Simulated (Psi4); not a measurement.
# C3H4 (SMILES C#CC) at SVWN5/def2-SVPD

What is the vertical singlet–triplet gap of C3H4 at SVWN5/def2-SVPD? 

Program for the calculation: Psi4 1.11.

1 further run of the same task is left out (set aside as unsound or not needed).

**The experiment to reproduce.**

From NIST CCCBDB, for the gas: dipole moment 0.78 D.

How close the calculation comes is told below.

### Step 1. Starting point

C3H4 has 7 atoms, charge 0, and is taken as a singlet. SMILES: `C#CC`. Geometry: relaxed at PBE0-D4/def2-TZVP.

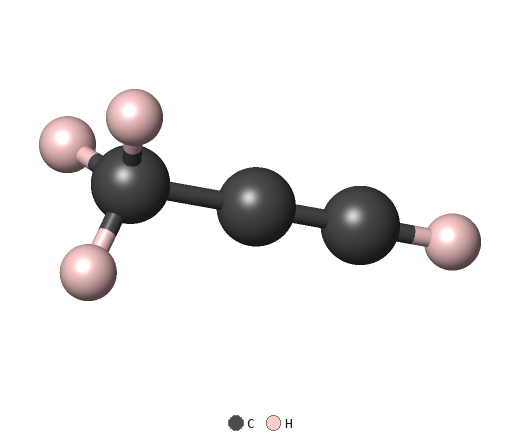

Viewed from a chosen angle; carbon dark grey, hydrogen pink.

### Step 2. Energy and gradient at SVWN5/def2-SVPD

The input, c3h4.inp:

```
memory 2200 MB

molecule {
  0 1
  C     -1.347190    -0.669570    -0.791960
  C     -0.396330    -0.196990    -0.233110
  C      0.752130     0.373790     0.442180
  H     -2.190260    -1.088470    -1.287720
  H      1.261230     1.096880    -0.199350
  H      0.449670     0.887820     1.357540
  H      1.470770    -0.403460     0.712420
  units angstrom
  symmetry c1
  no_reorient
  no_com
}

set {
  basis                def2-SVPD
  puream               true
  e_convergence        1e-09
  d_convergence        1e-08
  scf_type             pk
  dft_radial_points    99
  dft_spherical_points 590
}

energy_value, wavefunction = gradient("scf", dft_functional={"name": "SVWN5", "x_functionals": {"LDA_X": {}}, "c_functionals": {"LDA_C_VWN": {}}}, return_wfn=True)
oeprop(wavefunction, "LOWDIN_CHARGES", "MAYER_INDICES", "MULLIKEN_CHARGES", title="SCF")
```

The run is started by

```
$ psi4 c3h4.inp c3h4.out -n 1
```

c3h4.out:

```text
[...]
  Running in c1 symmetry.
[...]
  Nuclear repulsion =   58.945343781628985
[...]
  Multiplicity = 1
[...]
  Nalpha       = 11
  Nbeta        = 11
[...]
    Number of basis functions: 92
[...]
   @RKS iter   1:  -115.07122259773166   -1.02532e-01   8.95811e-03 DIIS/ADIIS
[...]
   @RKS iter  11:  -115.46616040014874   -1.98952e-12   2.13768e-09 DIIS
[...]
    Orbital Energies [Eh]
    ---------------------
    Doubly Occupied:
       1A     -9.808967     2A     -9.795143     3A     -9.779702
       4A     -0.700917     5A     -0.625621     6A     -0.470412
       7A     -0.413049     8A     -0.392005     9A     -0.392004
      10A     -0.244412    11A     -0.244412
[...]
  @RKS Final Energy:  -115.46616040014874
   => Energetics <=
    Nuclear Repulsion Energy =             58.9453437816289849
    One-Electron Energy =                -271.7889257881894878
    Two-Electron Energy =                 113.8941785346127773
    DFT Exchange-Correlation Energy =     -16.5167569282010227
    Empirical Dispersion Energy =           0.0000000000000000
    VV10 Nonlocal Energy =                  0.0000000000000000
    Total Energy =                       -115.4661604001487376
[...]
 Multipole Moments:
 ------------------------------------------------------------------------------------
     Multipole            Electronic (a.u.)      Nuclear  (a.u.)        Total (a.u.)
 ------------------------------------------------------------------------------------
 L = 1.  Multiply by 2.5417464519 to convert [e a0] to [Debye]
 Dipole X            :          9.6471765           -9.3672401            0.2799364
 Dipole Y            :          4.7951715           -4.6560017            0.1391697
 Dipole Z            :          5.6720791           -5.5075123            0.1645668
 Magnitude           :                                                    0.3532914
[...]
  -Total Gradient:
     Atom            X                  Y                   Z
    ------   -----------------  -----------------  -----------------
       1        0.019041909037     0.009461102070     0.011201767689
       2       -0.033959887664    -0.016877090289    -0.019974997362
       3        0.014045003137     0.006978782721     0.008265519212
       4        0.011492421622     0.005712929552     0.006753674999
       5       -0.005556824520    -0.007485836598     0.006189216808
       6        0.002602186150    -0.005386022703    -0.009460491848
       7       -0.007664769113     0.007596136356    -0.002974662658
[...]
  Mulliken Charges: (a.u.)
   Center  Symbol    Alpha    Beta     Spin     Total
       1     C     3.49198  3.49198  0.00000 -0.98397
       2     C     2.54582  2.54582  0.00000  0.90837
       3     C     2.85758  2.85758  0.00000  0.28483
       4     H     0.56129  0.56129  0.00000 -0.12257
       5     H     0.51442  0.51442  0.00000 -0.02885
       6     H     0.51445  0.51445  0.00000 -0.02891
       7     H     0.51445  0.51445  0.00000 -0.02890
   Total alpha = 11.00000, Total beta = 11.00000, Total charge =  0.00000
  Lowdin Charges: (a.u.)
[...]
```

It took 13 s on 1 thread of AMD EPYC 9R45 (Zen 5), shared host; peak memory 0.61 GiB.

### Step 3. The triplet: the energy at USVWN5/def2-SVPD

The input, run.py:

```python
import psi4

psi4.set_memory(2200000000)
psi4.set_num_threads(1)
psi4.set_output_file('run.log', False)

geom = psi4.geometry("""
0 3
C     -2.54582014    -1.26530392    -1.49658750
C     -0.74895515    -0.37225715    -0.44051406
C      1.42131971     0.70636073     0.83559910
H     -4.13899154    -2.05691019    -2.43343813
H      2.38337928     2.07280279    -0.37671690
H      0.84975315     1.67773665     2.56537880
H      2.77935249    -0.76242890     1.34627869
units au
symmetry c1
no_reorient
no_com
""")

psi4.set_options({
    'basis': 'def2-SVPD',
    'reference': 'uks',
    'puream': True,
    'e_convergence': 1e-09,
    'd_convergence': 1e-08,
    'scf_type': 'pk',
    'dft_radial_points': 99,
    'dft_spherical_points': 590,
    'maxiter': 100,
})

result, w = psi4.energy('scf', dft_functional={"name": "SVWN5", "x_functionals": {"LDA_X": {}}, "c_functionals": {"LDA_C_VWN": {}}}, return_wfn=True)
psi4.oeprop(w, 'DIPOLE', 'QUADRUPOLE', 'WIBERG_LOWDIN_INDICES')
print(f'total energy {result:.8f} hartree = {result * 27.211386:.5f} eV')
for k, v in sorted(psi4.core.scalar_variables().items()):
    print(f'{k:45s} {v:18.10f}')
```

The run is started by

```
$ python run.py
```

run.log:

```text
[...]
  Running in c1 symmetry.
[...]
  Nuclear repulsion =   58.945343807436494
[...]
  Multiplicity = 3
[...]
  Nalpha       = 12
  Nbeta        = 10
[...]
    Number of basis functions: 92
[...]
   @UKS iter   1:  -114.85903720423954    1.09655e-01   8.65517e-03 ADIIS/DIIS
[...]
   @UKS iter  69:  -115.24478774836943   -1.25766e-11   8.08230e-10 DIIS
[...]
   @S^2 Observed:                2.003020761E+00
[...]
    Orbital Energies [Eh]
    ---------------------
    Alpha Occupied:
       1A     -9.815498     2A     -9.812755     3A     -9.810391
       4A     -0.732193     5A     -0.656884     6A     -0.485745
       7A     -0.426439     8A     -0.405438     9A     -0.398756
      10A     -0.299254    11A     -0.276372    12A     -0.038077
    Alpha Virtual:
      13A     -0.017391    14A     -0.001138    15A      0.038838
      16A      0.058572    17A      0.085595    18A      0.090061
      19A      0.116798    20A      0.117957    21A      0.121460
      22A      0.153328    23A      0.163302    24A      0.163486
      25A      0.224021    26A      0.224495    27A      0.238062
[...]
  @UKS Final Energy:  -115.24478774836943
   => Energetics <=
    Nuclear Repulsion Energy =             58.9453438074364939
    One-Electron Energy =                -271.2589873288845865
    Two-Electron Energy =                 113.6017659793985786
    DFT Exchange-Correlation Energy =     -16.5329102063199258
    Empirical Dispersion Energy =           0.0000000000000000
    VV10 Nonlocal Energy =                  0.0000000000000000
    Total Energy =                       -115.2447877483694327
[...]
 Multipole Moments:
 ------------------------------------------------------------------------------------
     Multipole            Electronic (a.u.)      Nuclear  (a.u.)        Total (a.u.)
 ------------------------------------------------------------------------------------
 L = 1.  Multiply by 2.5417464519 to convert [e a0] to [Debye]
 Dipole X            :          9.6865539           -9.3672401            0.3193138
 Dipole Y            :          4.7878657           -4.6560017            0.1318640
 Dipole Z            :          5.6446404           -5.5075123            0.1371281
 Magnitude           :                                                    0.3716901
 L = 2.  Multiply by 1.3450342976 to convert [e a0^2] to [Debye ang]
 Quadrupole XX       :        -99.3906384           85.6323308          -13.7583076
 Quadrupole XY       :        -39.2807356           39.7844397            0.5037041
[...]
```

Standard output:

```text
total energy -115.24478775 hartree = -3135.97040 eV
CURRENT ENERGY                                   -115.2447877484
CURRENT REFERENCE ENERGY                         -115.2447877484
DD SOLVATION ENERGY                                 0.0000000000
DFT FUNCTIONAL TOTAL ENERGY                      -115.2447877484
DFT TOTAL ENERGY                                 -115.2447877484
DFT VV10 ENERGY                                     0.0000000000
DFT XC ENERGY                                     -16.5329102063
GRID ELECTRONS ALPHA                               11.9999999123
GRID ELECTRONS BETA                                 9.9999999840
GRID ELECTRONS TOTAL                               21.9999998963
NUCLEAR REPULSION ENERGY                           58.9453438074
ONE-ELECTRON ENERGY                              -271.2589873289
PCM POLARIZATION ENERGY                             0.0000000000
PE ENERGY                                           0.0000000000
SCF ITERATION ENERGY                             -115.2447877484
SCF ITERATIONS                                     69.0000000000
SCF TOTAL ENERGY                                 -115.2447877484
TWO-ELECTRON ENERGY                               113.6017659794
XC GRID RADIAL POINTS                              99.0000000000
XC GRID SPHERICAL POINTS                          590.0000000000
XC GRID TOTAL POINTS                           391605.0000000000
```

Run time: 82 s. Hardware: 1 thread of AMD EPYC 9R45 (Zen 5), shared host; peak memory 0.61 GiB.

### Step 4. Outcome

Level: SVWN5/def2-SVPD.

| quantity | value |
| --- | --- |
| singlet: total energy | -115.46616 Eh |
| singlet: dipole moment | 0.90 D |
| singlet: HOMO energy | -6.65 eV |
| singlet: LUMO energy | 0.07 eV |
| singlet: HOMO–LUMO gap | 6.72 eV |
| singlet: largest force on an atom | 2.204 eV/Å |
| triplet: total energy | -115.24479 Eh |
| triplet: dipole moment | 0.94 D |
| triplet: HOMO energy (highest over α and β) | -1.04 eV |
| triplet: ⟨S²⟩ | 2.003 |
| vertical energy of the triplet above the singlet | 6.024 eV |

At this shape the triplet lies 6.02 eV (139 kcal/mol) above the singlet. The largest force (singlet) is 2.20 eV/Å: the shape isn't a stationary point for this species at this level. Mulliken charges (singlet) run from -0.98 on C1 to +0.91 on C2; in a basis this large or diffuse they mean little. At SVWN5/def2-SVPD: Experiment gives 0.78 D for the dipole moment (NIST CCCBDB), so the computed value is 0.12 D (15 %) too high.
